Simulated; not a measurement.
# P2 (diphosphorus): BHLYP/def2-TZVPPD

What is the vertical ionisation energy of P2 (diphosphorus) at BHLYP/def2-TZVPPD? 

The results are computed with an electronic-structure code.

16 further runs of the same task are left out: 16 set aside as unsound or not needed.

**Measured values to compare with.**

From NIST CCCBDB, for the gas: vertical ionisation energy 10.62 eV.

The runs below are set against these values where they give the same quantity.

### 1 The structure to begin with

P2: 2 atoms, total charge 0, spin state singlet. SMILES: `P#P`. Geometry: the measured bond length.

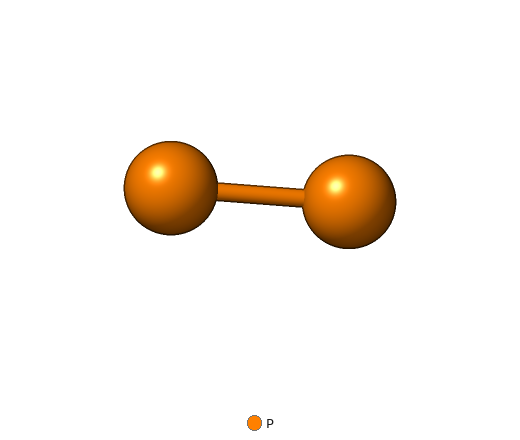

The structure, seen from a chosen angle (phosphorus orange).

### 2 A single-point energy at BHLYP/def2-TZVPPD

The input, molecule.yaml:

```yaml
crystal:
  periodic: [false, false, false]
  atoms:
    - {symbol: P, position_ang: [0.000000, 0.000000, 0.000000]}
    - {symbol: P, position_ang: [0.000000, 0.000000, 1.893400]}
basis:
  gaussian:
    orbitals: def2-TZVPPD.json
output: {orbitals: {seedname: orbitals}}
hamiltonian:
  xc: {name: BHLYP}
total_charge: 0
accuracy: high
```

The basis set def2-TZVPPD is read from a file made from the Basis Set Exchange's data (not shown).

Started as:

```console
dft run molecule.yaml --threads 1 --pin off --max-ram 3480MiB --events-out events.jsonl --progress --plain --runs-dir runs
```

Standard output:

```text
Warning: RAYON_NUM_THREADS=1 ignored (pool sized by the plan → 1); use --threads N
Functional definition: BHLYP
  name "BHLYP"
  parameter a = 0.5
  exchange = (1 - a)*b88_x + a*exact_x
  correlation = lyp_c
1257 factors; integrals over basis functions are off by at most 3.3e-9 eV
mean field evaluation 1: about -18576.8614 eV, gradient 1.3e1 eV
mean field evaluation 2: about -18577.1063 eV, gradient 9.0e0 eV
mean field evaluation 4: about -18577.2751 eV, gradient 3.9e-1 eV
mean field evaluation 8: about -18577.2772 eV, gradient 1.2e-2 eV
mean field evaluation 16: about -18577.2772 eV, gradient 1.8e-7 eV
mean field -18577.27723730 eV, -682.7023463399 hartree, gradient 2.7e-8 eV, S^2 0.000000; 0 other end points of the search recorded, 0 dependent functions left out
reference -18577.27725519 eV, -682.7023469976 hartree; 15, 15 occupied and 81, 81 virtual orbitals, 1257 factors
Total energy: -18577.27725519 eV, -682.7023469976 hartree
```

Run time: 2.4 s. Hardware: 1 thread of Intel Xeon Platinum 8488C (Sapphire Rapids), shared host; peak memory 0.2 GiB.

### 3 The doublet cation

The input, input.yaml:

```yaml
crystal:
  periodic: [false, false, false]
  atoms:
    - {symbol: P, position_ang: [0.000000, 0.000000, 0.000000]}
    - {symbol: P, position_ang: [0.000000, 0.000000, 1.893400]}
basis:
  gaussian: {orbitals: def2-TZVPPD.json}
total_charge: 1
magnetization: {spin_polarized: true, initial_magnetization: 1}
hamiltonian: {xc: {name: BHLYP}}
accuracy: high
output: {orbitals: {seedname: orbitals}}
```

The basis set def2-TZVPPD is read from a file made from the Basis Set Exchange's data (not shown).

Started as:

```console
dft run input.yaml --threads 1 --pin off --max-ram 3480MiB --events-out events.jsonl --progress --plain --runs-dir runs
```

Standard output:

```text
Warning: RAYON_NUM_THREADS=1 ignored (pool sized by the plan → 1); use --threads N
[... 5 set-up lines as earlier in the session ...]
1257 factors; integrals over basis functions are off by at most 3.3e-9 eV
mean field evaluation 1: about -18564.7832 eV, gradient 1.9e1 eV
mean field evaluation 2: about -18565.7295 eV, gradient 1.4e1 eV
mean field evaluation 4: about -18566.4296 eV, gradient 8.5e-1 eV
mean field evaluation 8: about -18566.5402 eV, gradient 3.3e-2 eV
mean field evaluation 16: about -18566.5402 eV, gradient 1.5e-5 eV
mean field evaluation 32: about -18566.5948 eV, gradient 6.5e-1 eV
mean field evaluation 64: about -18565.8420 eV, gradient 5.2e0 eV
mean field -18567.08245669 eV, -682.3276950628 hartree, gradient 6.2e-9 eV, S^2 0.753725; 5 other end points of the search recorded, 0 dependent functions left out
reference -18567.08247480 eV, -682.3276957282 hartree; 15, 14 occupied and 81, 82 virtual orbitals, 1257 factors
Total energy: -18567.08247480 eV, -682.3276957282 hartree
```

Run time: 14 s. Hardware: 1 thread of Intel Xeon Platinum 8488C (Sapphire Rapids), shared host; peak memory 0.28 GiB.

### 4 Outcome

Level: BHLYP/def2-TZVPPD.

| quantity | value |
| --- | --- |
| singlet P2: total energy | -682.70235 Eh |
| singlet P2: HOMO energy | -8.84 eV |
| singlet P2: LUMO energy | -1.67 eV |
| singlet P2: HOMO–LUMO gap | 7.16 eV |
| doublet cation: total energy | -682.32770 Eh |
| doublet cation: HOMO energy (highest over α and β) | -16.02 eV |
| doublet cation: LUMO energy (lowest over α and β) | -11.61 eV |
| doublet cation: ⟨S²⟩ | 0.754 |
| vertical ionisation energy (to the doublet cation) | 10.195 eV |

In words: The vertical ionisation energy comes to 10.19 eV (984 kJ/mol). −ε(HOMO) before ionisation, 8.84 eV, is 1.36 eV below this ionisation energy. The measured vertical value is 10.62 eV (NIST CCCBDB): this level is 0.43 eV (4 %) too low.
